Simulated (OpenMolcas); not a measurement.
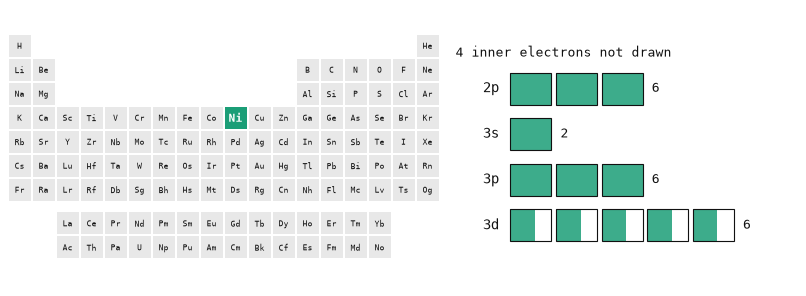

Figure 1. Left, the place of nickel in the periodic table; right, the outer shells of the leading configuration of the lowest level: a box for each of the 2l + 1 orbitals, shaded by the share of the shell that is filled, with the electron count at the right.

# Multiconfigurational calculation for Ni⁴⁺ (part 1 of 2)

- system: Ni⁴⁺, among 6 point charges of −1 e at 1.94 Å, octahedron (Oh), whose field is part of the energies.
- method: state-averaged CASSCF, active space 6 electrons in the shell 3d, basis ANO-RCC-VDZP, DKH2 scalar Hamiltonian, spin-orbit coupling by RASSI with atomic mean-field integrals (OpenMolcas)

## Input file
```
&GATEWAY
Coord
1

Ni 0.0 0.0 0.0
Basis=ANO-RCC-VDZP
Group=XYZ
NoMove
AngMom=0.0 0.0 0.0
AMFI
XField
3 Angstrom 0
1.940000 0.000000 0.000000 -1.000000
0.000000 1.940000 0.000000 -1.000000
0.000000 0.000000 1.940000 -1.000000
&SEWARD
&RASSCF
FileOrb=start.orb
Symmetry=1
Spin=5
nActEl=6 0 0
Inactive=3 6
Ras2=5 0
CIRoot=5 5 1
SDav=5
CIMx=300
Iter=120 100
PrWF=0.3
OrbListing=Nothing
MaxOrb=0
>>> COPY $Project.JobIph JOB001
&RASSCF
FileOrb=start.orb
Symmetry=1
Spin=3
nActEl=6 0 0
Inactive=3 6
Ras2=5 0
CIRoot=45 45 1
SDav=45
CIMx=300
Iter=120 100
PrWF=0.3
OrbListing=Nothing
MaxOrb=0
>>> COPY $Project.JobIph JOB002
&RASSCF
FileOrb=start.orb
Symmetry=1
Spin=1
nActEl=6 0 0
Inactive=3 6
Ras2=5 0
CIRoot=50 50 1
SDav=50
CIMx=300
Iter=120 100
PrWF=0.3
OrbListing=Nothing
MaxOrb=0
>>> COPY $Project.JobIph JOB003
&RASSI
NrOfJobIphs=3 5 45 50
1 2 3 4 5
1 2 3 4 5 6 7 8 9 10 11 12 13 14 15 16 17 18 19 20 21 22 23 24 25 26 27
28 29 30 31 32 33 34 35 36 37 38 39 40 41 42 43 44 45
1 2 3 4 5 6 7 8 9 10 11 12 13 14 15 16 17 18 19 20 21 22 23 24 25 26 27
28 29 30 31 32 33 34 35 36 37 38 39 40 41 42 43 44 45 46 47 48 49 50
IphNames
JOB001
JOB002
JOB003
EJob
SpinOrbit
DIPRint=1.0
SOCoupling=1000.0
Subsets=2
Property=9
'ANGMOM' 1 'ANGMOM' 2 'ANGMOM' 3 'MLTPL  1' 1 'MLTPL  1' 2 'MLTPL  1' 3
'AMFI' 1 'AMFI' 2 'AMFI' 3
SOProperty=3
'ANGMOM' 1 'ANGMOM' 2 'ANGMOM' 3
```

The file start.orb holds starting orbitals from an earlier step. A driver script formed the levels outside the program, from RASSI's spin-orbit matrix and the active-space energies, averaged over the components of each term or state.

Hardware: 1 CPU thread, shared host.

## Output (extracts)
```
--- SEWARD ---
Basis set label: NI.ANO-RCC...5S4P2D1F.

      Electronic valence basis set:
      ------------------
      Associated Effective Charge  28.000000 au
      Associated Actual Charge     28.000000 au
      Nuclear Model: Point charge

      Shell  nPrim  nBasis  Cartesian Spherical Contaminant
         s      21       5        X
         p      15       4        X
         d      10       2                 X
         f       6       1                 X
                  Relativistic Douglas-Kroll-Hess integrals:
                    - DKH order of Hamiltonian: 2
                    - DKH order of Properties : 0
                  Atomic mean-field integrals
--- RASSCF ---
Wave function specifications:
      -----------------------------

      Number of closed shell electrons          18
      Number of electrons in active shells       6
      Max number of holes in RAS1 space          0
      Max nr of electrons in RAS3 space          0
      Number of inactive orbitals                9
      Number of active orbitals                  5
      Number of secondary orbitals              20
      Spin quantum number                      2.0
      State symmetry                             1
Orbital specifications:
      -----------------------

      Symmetry species                           1   2
                                                ag  au
      Frozen orbitals                            0   0
      Inactive orbitals                          3   6
      Active orbitals                            5   0
      RAS1 orbitals                              0   0
      RAS2 orbitals                              5   0
      RAS3 orbitals                              0   0
      Secondary orbitals                         7  13
      Deleted orbitals                           0   0
      Number of basis functions                 15  19
      Number of CSFs                             5
      Number of root(s) required                 5
      Iter CI   SX   CI       RASSCF       Energy    max ROT     max BLB   max BLB  Level Ln srch  Step   QN
          iter iter root      energy       change     param      element    value   shift minimum  type update
 Nr of preliminary CI iterations:   1
      Total energies have been shifted. Add                -1000.00 au
        1   1    6    0  -520.65471654    0.00E+00  -2.08E-01*   6  13 1  8.65E-01*  0.00   0.00    SX    NO
        2   1    5    0  -521.50162292   -8.47E-01*  3.71E-02    5  11 2  4.08E-01*  0.00   0.00    SX    NO
        3   1    4    0  -521.53774143   -3.61E-02*  3.22E-02    4  10 2 -9.77E-02*  0.00   0.00    SX    NO
        4   1    4    0  -521.54504904   -7.31E-03* -1.73E-02    6  12 2  7.38E-02*  0.00   0.00    SX    NO
        5   1    4    0  -521.54727540   -2.23E-03*  6.38E-03    6  12 2 -4.09E-02*  0.00   0.63    QN   YES
        6   1    4    0  -521.54850012   -1.22E-03* -2.85E-04    5  12 1  1.12E-03*  0.00   1.04    QN   YES
        7   1    3    0  -521.54850186   -1.74E-06*  3.92E-06    6  12 2  5.43E-05   0.00   1.00    QN   YES
        8   1    3    0  -521.54850186   -1.20E-09   5.48E-07    6  12 2  6.62E-06   0.00   1.14    QN   YES
      Convergence after  8 iterations
        9   1    3    0  -521.54850186   -1.93E-11   5.48E-07    3   9 1 -1.99E-08   0.00   1.14    QN   YES
      Natural orbitals and occupation numbers for root  1
      sym 1:   2.000000   1.000000   1.000000   1.000000   1.000000
      Natural orbitals and occupation numbers for root  2
      sym 1:   1.000000   2.000000   1.000000   1.000000   1.000000
      Natural orbitals and occupation numbers for root  3
      sym 1:   1.000000   1.000000   1.000000   2.000000   1.000000
::    RASSCF root number  1 Total energy:  -1521.55096945
::    RASSCF root number  2 Total energy:  -1521.55096945
::    RASSCF root number  3 Total energy:  -1521.55096945
::    RASSCF root number  4 Total energy:  -1521.54480048
::    RASSCF root number  5 Total energy:  -1521.54480048
--- RASSCF ---
Wave function specifications:
      -----------------------------

      Number of closed shell electrons          18
      Number of electrons in active shells       6
      Max number of holes in RAS1 space          0
      Max nr of electrons in RAS3 space          0
      Number of inactive orbitals                9
      Number of active orbitals                  5
      Number of secondary orbitals              20
      Spin quantum number                      1.0
      State symmetry                             1
Orbital specifications:
      -----------------------

      Symmetry species                           1   2
                                                ag  au
      Frozen orbitals                            0   0
      Inactive orbitals                          3   6
      Active orbitals                            5   0
      RAS1 orbitals                              0   0
      RAS2 orbitals                              5   0
      RAS3 orbitals                              0   0
      Secondary orbitals                         7  13
      Deleted orbitals                           0   0
      Number of basis functions                 15  19
      Number of CSFs                            45
      Number of root(s) required                45
      Iter CI   SX   CI       RASSCF       Energy    max ROT     max BLB   max BLB  Level Ln srch  Step   QN
          iter iter root      energy       change     param      element    value   shift minimum  type update
 Nr of preliminary CI iterations:   1
      Total energies have been shifted. Add                -1000.00 au
        1   1    3    0  -521.34495139    0.00E+00   8.77E-03    8  15 1 -2.39E-02*  0.00   0.00    SX    NO
        2   1    4    0  -521.34558571   -6.34E-04* -3.50E-03    6  10 2 -1.88E-02*  0.00   0.00    SX    NO
        3   1    4    0  -521.34570304   -1.17E-04* -2.29E-03    6  10 2  8.90E-03*  0.00   0.00    SX    NO
        4   1    4    0  -521.34574245   -3.94E-05*  1.34E-03    6  10 2 -5.58E-03*  0.00   0.00    SX    NO
        5   1    4    0  -521.34575642   -1.40E-05*  4.99E-04    6  10 2  3.28E-03*  0.00   0.63    QN   YES
        6   1    2    0  -521.34576405   -7.63E-06*  1.03E-06    8  15 1 -4.22E-06   0.00   1.00    QN   YES
        7   1    2    0  -521.34576405   -2.46E-11   2.69E-08    6  10 2 -2.47E-07   0.00   1.01    QN   YES
      Convergence after  7 iterations
        8   1    2    0  -521.34576405    2.27E-13   2.69E-08    6  10 2 -3.62E-08   0.00   1.01    QN   YES
      Natural orbitals and occupation numbers for root  1
      sym 1:   1.496589   1.408213   0.778584   1.445594   0.871020
      Natural orbitals and occupation numbers for root  2
      sym 1:   1.395713   1.498693   0.898667   1.455291   0.751635
      Natural orbitals and occupation numbers for root  3
      sym 1:   0.716982   1.498507   1.382553   1.467249   0.934709
::    RASSCF root number  1 Total energy:  -1521.41974474
::    RASSCF root number  2 Total energy:  -1521.41974474
::    RASSCF root number  3 Total energy:  -1521.41974474
::    RASSCF root number  4 Total energy:  -1521.41808588
::    RASSCF root number  5 Total energy:  -1521.41808588
::    RASSCF root number  6 Total energy:  -1521.41808588
::    RASSCF root number  7 Total energy:  -1521.41435147
::    RASSCF root number  8 Total energy:  -1521.41435147
::    RASSCF root number  9 Total energy:  -1521.41435147
::    RASSCF root number 10 Total energy:  -1521.41414776
::    RASSCF root number 11 Total energy:  -1521.41414776
::    RASSCF root number 12 Total energy:  -1521.40217108
::    RASSCF root number 13 Total energy:  -1521.40217108
::    RASSCF root number 14 Total energy:  -1521.40217108
::    RASSCF root number 15 Total energy:  -1521.39620281
::    RASSCF root number 16 Total energy:  -1521.39620281
::    RASSCF root number 17 Total energy:  -1521.39620281
::    RASSCF root number 18 Total energy:  -1521.39537318
::    RASSCF root number 19 Total energy:  -1521.39537318
::    RASSCF root number 20 Total energy:  -1521.39537318
::    RASSCF root number 21 Total energy:  -1521.39463658
::    RASSCF root number 22 Total energy:  -1521.38428320
::    RASSCF root number 23 Total energy:  -1521.38428320
::    RASSCF root number 24 Total energy:  -1521.38428320
::    RASSCF root number 25 Total energy:  -1521.38107724
::    RASSCF root number 26 Total energy:  -1521.38107724
::    RASSCF root number 27 Total energy:  -1521.37927986
::    RASSCF root number 28 Total energy:  -1521.37927986
::    RASSCF root number 29 Total energy:  -1521.37927986
::    RASSCF root number 30 Total energy:  -1521.37838262
--- RASSCF ---
Wave function specifications:
      -----------------------------

      Number of closed shell electrons          18
      Number of electrons in active shells       6
      Max number of holes in RAS1 space          0
      Max nr of electrons in RAS3 space          0
      Number of inactive orbitals                9
      Number of active orbitals                  5
      Number of secondary orbitals              20
      Spin quantum number                      0.0
      State symmetry                             1
Orbital specifications:
      -----------------------

      Symmetry species                           1   2
                                                ag  au
      Frozen orbitals                            0   0
      Inactive orbitals                          3   6
      Active orbitals                            5   0
      RAS1 orbitals                              0   0
      RAS2 orbitals                              5   0
      RAS3 orbitals                              0   0
      Secondary orbitals                         7  13
      Deleted orbitals                           0   0
      Number of basis functions                 15  19
      Number of CSFs                            50
      Number of root(s) required                50
      Iter CI   SX   CI       RASSCF       Energy    max ROT     max BLB   max BLB  Level Ln srch  Step   QN
          iter iter root      energy       change     param      element    value   shift minimum  type update
 Nr of preliminary CI iterations:   1
      Total energies have been shifted. Add                -1000.00 au
        1   1    3    0  -521.24480168    0.00E+00  -3.83E-03    5  12 1 -1.01E-02*  0.00   0.00    SX    NO
        2   1    4    0  -521.24496029   -1.59E-04* -1.55E-03    6  10 2 -9.44E-03*  0.00   0.00    SX    NO
        3   1    4    0  -521.24498964   -2.93E-05*  1.02E-03    6  10 2  4.47E-03*  0.00   0.00    SX    NO
        4   1    4    0  -521.24499957   -9.94E-06* -5.94E-04    6  10 2 -2.81E-03*  0.00   0.00    SX    NO
        5   1    4    0  -521.24500310   -3.53E-06* -2.23E-04    6  10 2  1.66E-03*  0.00   0.63    QN   YES
        6   1    2    0  -521.24500505   -1.94E-06*  3.11E-07    5  12 1 -1.13E-06   0.00   1.00    QN   YES
        7   1    2    0  -521.24500505   -4.09E-12   1.72E-08    6  10 2 -1.62E-07   0.00   1.02    QN   YES
      Convergence after  7 iterations
        8   1    2    0  -521.24500505    1.36E-12   1.72E-08    6  10 2 -1.52E-08   0.00   1.02    QN   YES
      Natural orbitals and occupation numbers for root  1
      sym 1:   1.737069   1.737069   0.394396   1.737069   0.394396
      Natural orbitals and occupation numbers for root  2
      sym 1:   1.654701   1.144592   0.514437   1.811596   0.874674
      Natural orbitals and occupation numbers for root  3
      sym 1:   1.171499   1.838823   0.530830   1.601469   0.857379
::    RASSCF root number  1 Total energy:  -1521.35691839
::    RASSCF root number  2 Total energy:  -1521.35471302
::    RASSCF root number  3 Total energy:  -1521.35471302
::    RASSCF root number  4 Total energy:  -1521.35471302
::    RASSCF root number  5 Total energy:  -1521.35254664
::    RASSCF root number  6 Total energy:  -1521.35254664
::    RASSCF root number  7 Total energy:  -1521.35254664
::    RASSCF root number  8 Total energy:  -1521.34818004
::    RASSCF root number  9 Total energy:  -1521.34748912
::    RASSCF root number 10 Total energy:  -1521.34748912
::    RASSCF root number 11 Total energy:  -1521.34731249
::    RASSCF root number 12 Total energy:  -1521.34731249
::    RASSCF root number 13 Total energy:  -1521.34731249
::    RASSCF root number 14 Total energy:  -1521.34226143
::    RASSCF root number 15 Total energy:  -1521.34060353
::    RASSCF root number 16 Total energy:  -1521.34060353
::    RASSCF root number 17 Total energy:  -1521.34060353
::    RASSCF root number 18 Total energy:  -1521.33934560
::    RASSCF root number 19 Total energy:  -1521.33934560
::    RASSCF root number 20 Total energy:  -1521.33501680
::    RASSCF root number 21 Total energy:  -1521.33501680
::    RASSCF root number 22 Total energy:  -1521.33501680
::    RASSCF root number 23 Total energy:  -1521.30436526
::    RASSCF root number 24 Total energy:  -1521.29004900
::    RASSCF root number 25 Total energy:  -1521.29004900
::    RASSCF root number 26 Total energy:  -1521.29004900
::    RASSCF root number 27 Total energy:  -1521.28439016
::    RASSCF root number 28 Total energy:  -1521.28439016
::    RASSCF root number 29 Total energy:  -1521.24768091
::    RASSCF root number 30 Total energy:  -1521.24671459
```

(Continued in part 2.) Outcome of the run: converged.

The OpenMolcas run behind this took 21 s of wall time on one thread (processor not recorded).
